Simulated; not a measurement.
# WC (triplet): PBE, BLYP, r2SCAN, B97M-V, PBE0, B3LYP over vertical spin and charge gaps, def2-QZVPP

Aim: run WC (triplet) with these functionals over vertical spin and charge gaps, and hold them against the top wave-function level at the same points.

Program: an electronic-structure code, Gaussian basis. Level of theory: def2-QZVPP, all electrons in the functionals. These are calculated values, not measurements.

Plan: PBE, BLYP, r2SCAN, B97M-V, PBE0, B3LYP, at charge 0, triplet; charge 0, singlet; charge 0, quintet; charge 1, doublet; charge 1, quartet.

2 further runs of the same task are left out: 2 set aside as unsound or not needed.

### 1 What is computed

The geometry is a PBE0/def2-TZVP stationary point (not a proven minimum). No spin-orbit coupling is included. Elements past krypton take def2 core potentials.

2 atoms, charge 0, spin multiplicity 3.

Atoms are counted from 1 here; the program's logs count them from 0.

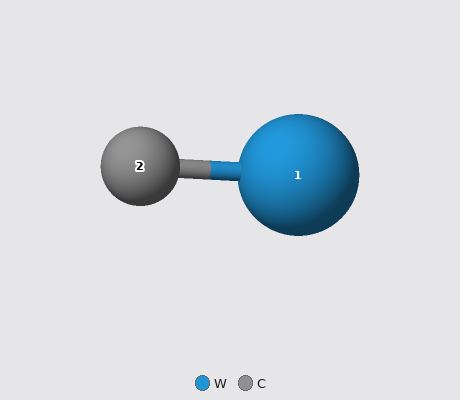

The structure; tungsten blue, carbon grey; atoms are numbered from 1 in the order of the file.

No dispersion term is added; B97M-V holds VV10 nonlocal correlation. B3LYP takes the VWN-RPA correlation.

The geometry shown and the zero of energy belong to the point charge 0, triplet. The yardstick, UCCSD(T), and other wave-function levels (R restricted, U unrestricted, valence and pair active spaces) come from earlier runs.

### 2 PBE, charge 0, triplet

File in.yaml:

```yaml
crystal:
  periodic: [false, false, false]
  atoms:
    - {symbol: W, position_ang: [0.000000, 0.000000, 0.000000]}
    - {symbol: C, position_ang: [0.000000, 0.000000, 1.698800]}
basis:
  gaussian: {orbitals: "def2-QZVPP.json"}
magnetization: {spin_polarized: true, initial_magnetization: 2}
hamiltonian: {xc: {name: PBE}}
output: {orbitals: {seedname: orbitals}}
```

Run with:

```sh
$ dft run in.yaml --threads 2 --pin off --events-out ev --progress --plain --max-ram 24576MiB --backend cuda --devices 0, --max-vram 18GiB
```

The log of the run (excerpt; [...] marks lines left out):

```text
Functional definition: PBE
  name "PBE"
  cite "Perdew, Burke & Ernzerhof, Phys. Rev. Lett. 77, 3865 (1996) doi:10.1103/PhysRevLett.77.3865"
  parent pbe
[...]
586 factors; their error is unknown
[...]
mean field -2856.55847303 eV, -104.9765876391 hartree, gradient 1.0e-5 eV, S^2 2.029651; 1 other end points of the search recorded, 0 dependent functions left out
reference -2856.55850937 eV, -104.9765889746 hartree; 11, 9 occupied and 127, 129 virtual orbitals, 586 factors
Total energy: -2856.55850937 eV, -104.9765889746 hartree
```

It took 8.5 s on 1 × H100 (card shared with other runs) with 2 threads of AMD EPYC 7R13, shared host; peak host memory 0.8 GiB.

From the report: ⟨S²⟩ of the determinant 2.030 (pure triplet: 2.00).

### 3 PBE, charge 0, singlet

Edit in.yaml of step 2 so:

```diff
@@ -7,3 +7,3 @@
   gaussian: {orbitals: "def2-QZVPP.json"}
-magnetization: {spin_polarized: true, initial_magnetization: 2}
+magnetization: {spin_polarized: true, initial_magnetization: 0}
 hamiltonian: {xc: {name: PBE}}
```

Launched as before.

The log of the run (excerpt; [...] marks lines left out):

```text
Functional definition: PBE
  name "PBE"
  cite "Perdew, Burke & Ernzerhof, Phys. Rev. Lett. 77, 3865 (1996) doi:10.1103/PhysRevLett.77.3865"
  parent pbe
[...]
586 factors; their error is unknown
[...]
mean field -2856.40759250 eV, -104.9710428819 hartree, gradient 2.6e-6 eV, S^2 0.935687; 17 other end points of the search recorded, 0 dependent functions left out
reference -2856.40762544 eV, -104.9710440922 hartree; 10, 10 occupied and 128, 128 virtual orbitals, 586 factors
Total energy: -2856.40762544 eV, -104.9710440922 hartree
```

It took 13 s on 1 × H100 (card shared with other runs) with 2 threads of AMD EPYC 7R13, shared host; peak host memory 0.8 GiB.

From the report: ⟨S²⟩ of the determinant 0.936 (pure singlet: 0.00). The determinant is far from a pure spin state, so its energy mixes those of several spin states (harmless only where they are near-degenerate, as at dissociation).

From charge 0, triplet: +14.6 kJ/mol.

### 4 PBE, charge 0, quintet

Edit in.yaml of step 3 so:

```diff
@@ -7,3 +7,3 @@
   gaussian: {orbitals: "def2-QZVPP.json"}
-magnetization: {spin_polarized: true, initial_magnetization: 0}
+magnetization: {spin_polarized: true, initial_magnetization: 4}
 hamiltonian: {xc: {name: PBE}}
```

Same command.

The log of the run (excerpt; [...] marks lines left out):

```text
Functional definition: PBE
  name "PBE"
  cite "Perdew, Burke & Ernzerhof, Phys. Rev. Lett. 77, 3865 (1996) doi:10.1103/PhysRevLett.77.3865"
  parent pbe
[...]
586 factors; their error is unknown
[...]
mean field -2856.25442474 eV, -104.9654140704 hartree, gradient 1.1e-5 eV, S^2 6.033051; 4 other end points of the search recorded, 0 dependent functions left out
reference -2856.25446295 eV, -104.9654154744 hartree; 12, 8 occupied and 126, 130 virtual orbitals, 586 factors
Total energy: -2856.25446295 eV, -104.9654154744 hartree
```

It took 4.1 s on 1 × H100 (card shared with other runs) with 2 threads of AMD EPYC 7R13, shared host; peak host memory 0.8 GiB.

From the report: ⟨S²⟩ of the determinant 6.033 (pure quintet: 6.00).

From charge 0, triplet: +29.3 kJ/mol.

### 5 PBE, charge 1, doublet

Edit in.yaml of step 4 so:

```diff
@@ -7,3 +7,4 @@
   gaussian: {orbitals: "def2-QZVPP.json"}
-magnetization: {spin_polarized: true, initial_magnetization: 4}
+total_charge: 1
+magnetization: {spin_polarized: true, initial_magnetization: 1}
 hamiltonian: {xc: {name: PBE}}
```

Same command.

The log of the run (excerpt; [...] marks lines left out):

```text
Functional definition: PBE
  name "PBE"
  cite "Perdew, Burke & Ernzerhof, Phys. Rev. Lett. 77, 3865 (1996) doi:10.1103/PhysRevLett.77.3865"
  parent pbe
[...]
586 factors; their error is unknown
[...]
mean field -2848.32641149 eV, -104.6740649574 hartree, gradient 1.9e-5 eV, S^2 1.378435; 14 other end points of the search recorded, 0 dependent functions left out
reference -2848.32644705 eV, -104.6740662642 hartree; 10, 9 occupied and 128, 129 virtual orbitals, 586 factors
Total energy: -2848.32644705 eV, -104.6740662642 hartree
```

It took 7 s on 1 × H100 (card shared with other runs) with 2 threads of AMD EPYC 7R13, shared host; peak host memory 0.79 GiB.

From the report: ⟨S²⟩ of the determinant 1.378 (pure doublet: 0.75). The determinant is far from a pure spin state, so its energy mixes those of several spin states (harmless only where they are near-degenerate, as at dissociation).

From charge 0, triplet: +794.3 kJ/mol.

### 6 PBE, charge 1, quartet

Edit in.yaml of step 5 so:

```diff
@@ -8,3 +8,3 @@
 total_charge: 1
-magnetization: {spin_polarized: true, initial_magnetization: 1}
+magnetization: {spin_polarized: true, initial_magnetization: 3}
 hamiltonian: {xc: {name: PBE}}
```

Launched as before.

The log of the run (excerpt; [...] marks lines left out):

```text
Functional definition: PBE
  name "PBE"
  cite "Perdew, Burke & Ernzerhof, Phys. Rev. Lett. 77, 3865 (1996) doi:10.1103/PhysRevLett.77.3865"
  parent pbe
[...]
586 factors; their error is unknown
[...]
mean field -2847.97460630 eV, -104.6611363551 hartree, gradient 8.1e-6 eV, S^2 3.760136; 6 other end points of the search recorded, 0 dependent functions left out
reference -2847.97464509 eV, -104.6611377805 hartree; 11, 8 occupied and 127, 130 virtual orbitals, 586 factors
Total energy: -2847.97464509 eV, -104.6611377805 hartree
```

Wall time 18 s (1 × H100 (card shared with other runs) with 2 threads of AMD EPYC 7R13, shared host); peak host memory 0.8 GiB.

From the report: ⟨S²⟩ of the determinant 3.760 (pure quartet: 3.75).

From charge 0, triplet: +828.2 kJ/mol.

### 7 BLYP, charge 0, triplet

File in.yaml:

```yaml
crystal:
  periodic: [false, false, false]
  atoms:
    - {symbol: W, position_ang: [0.000000, 0.000000, 0.000000]}
    - {symbol: C, position_ang: [0.000000, 0.000000, 1.698800]}
basis:
  gaussian: {orbitals: "def2-QZVPP.json"}
magnetization: {spin_polarized: true, initial_magnetization: 2}
hamiltonian: {xc: {name: BLYP}}
```

The command is unchanged.

The log of the run (excerpt; [...] marks lines left out):

```text
Functional definition: BLYP
  name "BLYP"
  cite "Becke, Phys. Rev. A 38, 3098 (1988) doi:10.1103/PhysRevA.38.3098"
  cite "Lee, Yang & Parr, Phys. Rev. B 37, 785 (1988) doi:10.1103/PhysRevB.37.785"
[...]
586 factors; their error is unknown
[...]
mean field -2856.38611991 eV, -104.9702537788 hartree, gradient 8.5e-6 eV, S^2 2.017216; 8 other end points of the search recorded, 0 dependent functions left out
reference -2856.38635519 eV, -104.9702624252 hartree; 11, 9 occupied and 127, 129 virtual orbitals, 586 factors
Total energy: -2856.38635519 eV, -104.9702624252 hartree
```

Wall time 8.5 s (1 × H100 (card shared with other runs) with 2 threads of AMD EPYC 7R13, shared host); peak host memory 0.81 GiB.

From the report: ⟨S²⟩ of the determinant 2.017 (pure triplet: 2.00).

### 8 BLYP, charge 0, singlet

Edit in.yaml of step 7 so:

```diff
@@ -7,3 +7,3 @@
   gaussian: {orbitals: "def2-QZVPP.json"}
-magnetization: {spin_polarized: true, initial_magnetization: 2}
+magnetization: {spin_polarized: true, initial_magnetization: 0}
 hamiltonian: {xc: {name: BLYP}}
```

Launched as before.

The log of the run (excerpt; [...] marks lines left out):

```text
Functional definition: BLYP
  name "BLYP"
  cite "Becke, Phys. Rev. A 38, 3098 (1988) doi:10.1103/PhysRevA.38.3098"
  cite "Lee, Yang & Parr, Phys. Rev. B 37, 785 (1988) doi:10.1103/PhysRevB.37.785"
[...]
586 factors; their error is unknown
[...]
mean field -2856.29417331 eV, -104.9668748034 hartree, gradient 1.1e-5 eV, S^2 0.911954; 11 other end points of the search recorded, 0 dependent functions left out
reference -2856.29440632 eV, -104.9668833665 hartree; 10, 10 occupied and 128, 128 virtual orbitals, 586 factors
Total energy: -2856.29440632 eV, -104.9668833665 hartree
```

Run time: 5.5 s. Hardware: 1 × H100 (card shared with other runs) with 2 threads of AMD EPYC 7R13, shared host; peak host memory 0.8 GiB.

From the report: ⟨S²⟩ of the determinant 0.912 (pure singlet: 0.00). The determinant is far from a pure spin state, so its energy mixes those of several spin states (harmless only where they are near-degenerate, as at dissociation).

From charge 0, triplet: +8.9 kJ/mol.

### 9 BLYP, charge 0, quintet

Edit in.yaml of step 8 so:

```diff
@@ -7,3 +7,3 @@
   gaussian: {orbitals: "def2-QZVPP.json"}
-magnetization: {spin_polarized: true, initial_magnetization: 0}
+magnetization: {spin_polarized: true, initial_magnetization: 4}
 hamiltonian: {xc: {name: BLYP}}
```

Launched as before.

The log of the run (excerpt; [...] marks lines left out):

```text
Functional definition: BLYP
  name "BLYP"
  cite "Becke, Phys. Rev. A 38, 3098 (1988) doi:10.1103/PhysRevA.38.3098"
  cite "Lee, Yang & Parr, Phys. Rev. B 37, 785 (1988) doi:10.1103/PhysRevB.37.785"
[...]
586 factors; their error is unknown
[...]
mean field -2855.87180894 eV, -104.9513531991 hartree, gradient 4.9e-6 eV, S^2 6.019784; 4 other end points of the search recorded, 0 dependent functions left out
reference -2855.87204763 eV, -104.9513619709 hartree; 12, 8 occupied and 126, 130 virtual orbitals, 586 factors
Total energy: -2855.87204763 eV, -104.9513619709 hartree
```

It took 9 s on 1 × H100 (card shared with other runs) with 2 threads of AMD EPYC 7R13, shared host; peak host memory 0.79 GiB.

From the report: ⟨S²⟩ of the determinant 6.020 (pure quintet: 6.00).

From charge 0, triplet: +49.6 kJ/mol.

### 10 BLYP, charge 1, doublet

Edit in.yaml of step 9 so:

```diff
@@ -7,3 +7,4 @@
   gaussian: {orbitals: "def2-QZVPP.json"}
-magnetization: {spin_polarized: true, initial_magnetization: 4}
+total_charge: 1
+magnetization: {spin_polarized: true, initial_magnetization: 1}
 hamiltonian: {xc: {name: BLYP}}
```

The command is unchanged.

The log of the run (excerpt; [...] marks lines left out):

```text
Functional definition: BLYP
  name "BLYP"
  cite "Becke, Phys. Rev. A 38, 3098 (1988) doi:10.1103/PhysRevA.38.3098"
  cite "Lee, Yang & Parr, Phys. Rev. B 37, 785 (1988) doi:10.1103/PhysRevB.37.785"
[...]
586 factors; their error is unknown
[...]
mean field -2848.24331985 eV, -104.6710113956 hartree, gradient 1.1e-5 eV, S^2 1.323522; 14 other end points of the search recorded, 0 dependent functions left out
reference -2848.24356790 eV, -104.6710205116 hartree; 10, 9 occupied and 128, 129 virtual orbitals, 586 factors
Total energy: -2848.24356790 eV, -104.6710205116 hartree
```

Wall time 6 s (1 × H100 (card shared with other runs) with 2 threads of AMD EPYC 7R13, shared host); peak host memory 0.8 GiB.

From the report: ⟨S²⟩ of the determinant 1.324 (pure doublet: 0.75). The determinant is far from a pure spin state, so its energy mixes those of several spin states (harmless only where they are near-degenerate, as at dissociation).

From charge 0, triplet: +785.7 kJ/mol.

### 11 BLYP, charge 1, quartet

Edit in.yaml of step 10 so:

```diff
@@ -8,3 +8,3 @@
 total_charge: 1
-magnetization: {spin_polarized: true, initial_magnetization: 1}
+magnetization: {spin_polarized: true, initial_magnetization: 3}
 hamiltonian: {xc: {name: BLYP}}
```

Launched as before.

The log of the run (excerpt; [...] marks lines left out):

```text
Functional definition: BLYP
  name "BLYP"
  cite "Becke, Phys. Rev. A 38, 3098 (1988) doi:10.1103/PhysRevA.38.3098"
  cite "Lee, Yang & Parr, Phys. Rev. B 37, 785 (1988) doi:10.1103/PhysRevB.37.785"
[...]
586 factors; their error is unknown
[...]
mean field -2847.86923669 eV, -104.6572640933 hartree, gradient 1.2e-5 eV, S^2 3.756399; 9 other end points of the search recorded, 0 dependent functions left out
reference -2847.86948639 eV, -104.6572732695 hartree; 11, 8 occupied and 127, 130 virtual orbitals, 586 factors
Total energy: -2847.86948639 eV, -104.6572732695 hartree
```

Run time: 7 s. Hardware: 1 × H100 (card shared with other runs) with 2 threads of AMD EPYC 7R13, shared host; peak host memory 0.8 GiB.

From the report: ⟨S²⟩ of the determinant 3.756 (pure quartet: 3.75).

From charge 0, triplet: +821.8 kJ/mol.

### 12 r2SCAN, charge 0, triplet

File in.yaml:

```yaml
crystal:
  periodic: [false, false, false]
  atoms:
    - {symbol: W, position_ang: [0.000000, 0.000000, 0.000000]}
    - {symbol: C, position_ang: [0.000000, 0.000000, 1.698800]}
basis:
  gaussian: {orbitals: "def2-QZVPP.json"}
magnetization: {spin_polarized: true, initial_magnetization: 2}
hamiltonian: {xc: {name: r2SCAN}}
```

Same command.

The log of the run (excerpt; [...] marks lines left out):

```text
Functional definition: r2SCAN
  name "r2SCAN"
  cite "Furness, Kaplan, Ning, Perdew & Sun, J. Phys. Chem. Lett. 11, 8208 (2020) doi:10.1021/acs.jpclett.0c02405"
  cite "Furness, Kaplan, Ning, Perdew & Sun, J. Phys. Chem. Lett. 11, 9248 (2020) doi:10.1021/acs.jpclett.0c03077"
  parent r2scan
[...]
586 factors; their error is unknown
[...]
mean field -2857.02820411 eV, -104.9938499379 hartree, gradient 3.3e-6 eV, S^2 2.066642; 9 other end points of the search recorded, 0 dependent functions left out
reference -2857.02822086 eV, -104.9938505534 hartree; 11, 9 occupied and 127, 129 virtual orbitals, 586 factors
Total energy: -2857.02822086 eV, -104.9938505534 hartree
```

Run time: 19 s. Hardware: 1 × H100 (card shared with other runs) with 2 threads of AMD EPYC 7R13, shared host; peak host memory 0.84 GiB.

From the report: ⟨S²⟩ of the determinant 2.067 (pure triplet: 2.00).

### 13 r2SCAN, charge 0, singlet

Edit in.yaml of step 12 so:

```diff
@@ -7,3 +7,3 @@
   gaussian: {orbitals: "def2-QZVPP.json"}
-magnetization: {spin_polarized: true, initial_magnetization: 2}
+magnetization: {spin_polarized: true, initial_magnetization: 0}
 hamiltonian: {xc: {name: r2SCAN}}
```

The command is unchanged.

The log of the run (excerpt; [...] marks lines left out):

```text
Functional definition: r2SCAN
  name "r2SCAN"
  cite "Furness, Kaplan, Ning, Perdew & Sun, J. Phys. Chem. Lett. 11, 8208 (2020) doi:10.1021/acs.jpclett.0c02405"
  cite "Furness, Kaplan, Ning, Perdew & Sun, J. Phys. Chem. Lett. 11, 9248 (2020) doi:10.1021/acs.jpclett.0c03077"
  parent r2scan
[...]
586 factors; their error is unknown
[...]
mean field -2856.77206089 eV, -104.9844368479 hartree, gradient 5.7e-6 eV, S^2 0.993093; 10 other end points of the search recorded, 0 dependent functions left out
reference -2856.77207820 eV, -104.9844374843 hartree; 10, 10 occupied and 128, 128 virtual orbitals, 586 factors
Total energy: -2856.77207820 eV, -104.9844374843 hartree
```

Wall time 7 s (1 × H100 (card shared with other runs) with 2 threads of AMD EPYC 7R13, shared host); peak host memory 0.82 GiB.

From the report: ⟨S²⟩ of the determinant 0.993 (pure singlet: 0.00). The determinant is far from a pure spin state, so its energy mixes those of several spin states (harmless only where they are near-degenerate, as at dissociation).

From charge 0, triplet: +24.7 kJ/mol.

### 14 r2SCAN, charge 0, quintet

Edit in.yaml of step 13 so:

```diff
@@ -7,3 +7,3 @@
   gaussian: {orbitals: "def2-QZVPP.json"}
-magnetization: {spin_polarized: true, initial_magnetization: 0}
+magnetization: {spin_polarized: true, initial_magnetization: 4}
 hamiltonian: {xc: {name: r2SCAN}}
```

The command is unchanged.

The log of the run (excerpt; [...] marks lines left out):

```text
Functional definition: r2SCAN
  name "r2SCAN"
  cite "Furness, Kaplan, Ning, Perdew & Sun, J. Phys. Chem. Lett. 11, 8208 (2020) doi:10.1021/acs.jpclett.0c02405"
  cite "Furness, Kaplan, Ning, Perdew & Sun, J. Phys. Chem. Lett. 11, 9248 (2020) doi:10.1021/acs.jpclett.0c03077"
  parent r2scan
[...]
586 factors; their error is unknown
[...]
mean field -2856.94607866 eV, -104.9908318832 hartree, gradient 2.4e-5 eV, S^2 6.068926; 4 other end points of the search recorded, 0 dependent functions left out
reference -2856.94609540 eV, -104.9908324983 hartree; 12, 8 occupied and 126, 130 virtual orbitals, 586 factors
Total energy: -2856.94609540 eV, -104.9908324983 hartree
```

It took 9 s on 1 × H100 (card shared with other runs) with 2 threads of AMD EPYC 7R13, shared host; peak host memory 0.83 GiB.

From the report: ⟨S²⟩ of the determinant 6.069 (pure quintet: 6.00).

From charge 0, triplet: +7.9 kJ/mol.

### 15 r2SCAN, charge 1, doublet

Edit in.yaml of step 14 so:

```diff
@@ -7,3 +7,4 @@
   gaussian: {orbitals: "def2-QZVPP.json"}
-magnetization: {spin_polarized: true, initial_magnetization: 4}
+total_charge: 1
+magnetization: {spin_polarized: true, initial_magnetization: 1}
 hamiltonian: {xc: {name: r2SCAN}}
```

Same command.

The log of the run (excerpt; [...] marks lines left out):

```text
Functional definition: r2SCAN
  name "r2SCAN"
  cite "Furness, Kaplan, Ning, Perdew & Sun, J. Phys. Chem. Lett. 11, 8208 (2020) doi:10.1021/acs.jpclett.0c02405"
  cite "Furness, Kaplan, Ning, Perdew & Sun, J. Phys. Chem. Lett. 11, 9248 (2020) doi:10.1021/acs.jpclett.0c03077"
  parent r2scan
[...]
586 factors; their error is unknown
[...]
mean field -2848.91947122 eV, -104.6958595003 hartree, gradient 5.1e-6 eV, S^2 1.606302; 12 other end points of the search recorded, 0 dependent functions left out
reference -2848.91948373 eV, -104.6958599600 hartree; 10, 9 occupied and 128, 129 virtual orbitals, 586 factors
Total energy: -2848.91948373 eV, -104.6958599600 hartree
```

Wall time 10 s (1 × H100 (card shared with other runs) with 2 threads of AMD EPYC 7R13, shared host); peak host memory 0.84 GiB.

From the report: ⟨S²⟩ of the determinant 1.606 (pure doublet: 0.75). The determinant is far from a pure spin state, so its energy mixes those of several spin states (harmless only where they are near-degenerate, as at dissociation).

From charge 0, triplet: +782.4 kJ/mol.

### 16 r2SCAN, charge 1, quartet

Edit in.yaml of step 15 so:

```diff
@@ -8,3 +8,3 @@
 total_charge: 1
-magnetization: {spin_polarized: true, initial_magnetization: 1}
+magnetization: {spin_polarized: true, initial_magnetization: 3}
 hamiltonian: {xc: {name: r2SCAN}}
```

The command is unchanged.

The log of the run (excerpt; [...] marks lines left out):

```text
Functional definition: r2SCAN
  name "r2SCAN"
  cite "Furness, Kaplan, Ning, Perdew & Sun, J. Phys. Chem. Lett. 11, 8208 (2020) doi:10.1021/acs.jpclett.0c02405"
  cite "Furness, Kaplan, Ning, Perdew & Sun, J. Phys. Chem. Lett. 11, 9248 (2020) doi:10.1021/acs.jpclett.0c03077"
  parent r2scan
[...]
586 factors; their error is unknown
[...]
mean field -2848.67410167 eV, -104.6868423357 hartree, gradient 2.0e-6 eV, S^2 3.770500; 13 other end points of the search recorded, 0 dependent functions left out
reference -2848.67411446 eV, -104.6868428058 hartree; 11, 8 occupied and 127, 130 virtual orbitals, 586 factors
Total energy: -2848.67411446 eV, -104.6868428058 hartree
```

Run time: 12 s. Hardware: 1 × H100 (card shared with other runs) with 2 threads of AMD EPYC 7R13, shared host; peak host memory 0.83 GiB.

From the report: ⟨S²⟩ of the determinant 3.771 (pure quartet: 3.75).

From charge 0, triplet: +806.0 kJ/mol.

### 17 B97M-V, charge 0, triplet

File in.yaml:

```yaml
crystal:
  periodic: [false, false, false]
  atoms:
    - {symbol: W, position_ang: [0.000000, 0.000000, 0.000000]}
    - {symbol: C, position_ang: [0.000000, 0.000000, 1.698800]}
basis:
  gaussian: {orbitals: "def2-QZVPP.json"}
magnetization: {spin_polarized: true, initial_magnetization: 2}
hamiltonian: {xc: {name: B97M-V}}
```

Same command.

The log of the run (excerpt; [...] marks lines left out):

```text
Functional definition: B97M-V
  name "B97M-V"
  cite "Mardirossian & Head-Gordon, J. Chem. Phys. 142, 074111 (2015) doi:10.1063/1.4907719"
  cite "Becke, J. Chem. Phys. 107, 8554 (1997) doi:10.1063/1.475007"
  cite "Vydrov & Van Voorhis, J. Chem. Phys. 133, 244103 (2010) doi:10.1063/1.3521275"
  # Of w^i u^j: cxij and so on, Table III.
[...]
  gx(w, u) = cx00 + cx01*u + cx02*u^2 + (cx10 + cx11*u)*w
[...]
  gos(w, u) = cos00 + cos01*u + cos03*u^3 + cos10*w + cos32*w^3*u^2
[...]
      + integral(e_c_pw_mod_opposite_spin*gos(b97_w_opposite, b97_u_opposite)) + vv10(b, c)
586 factors; their error is unknown
[...]
mean field -2856.51504845 eV, -104.9749918151 hartree, gradient 7.3e-6 eV, S^2 2.051183; 16 other end points of the search recorded, 0 dependent functions left out
reference -2856.51510038 eV, -104.9749937236 hartree; 11, 9 occupied and 127, 129 virtual orbitals, 586 factors
Total energy: -2856.51510038 eV, -104.9749937236 hartree
```

Wall time 13 s (1 × H100 (card shared with other runs) with 2 threads of AMD EPYC 7R13, shared host); peak host memory 0.91 GiB.

From the report: ⟨S²⟩ of the determinant 2.051 (pure triplet: 2.00).

(Part 1 of 2 ends here.)
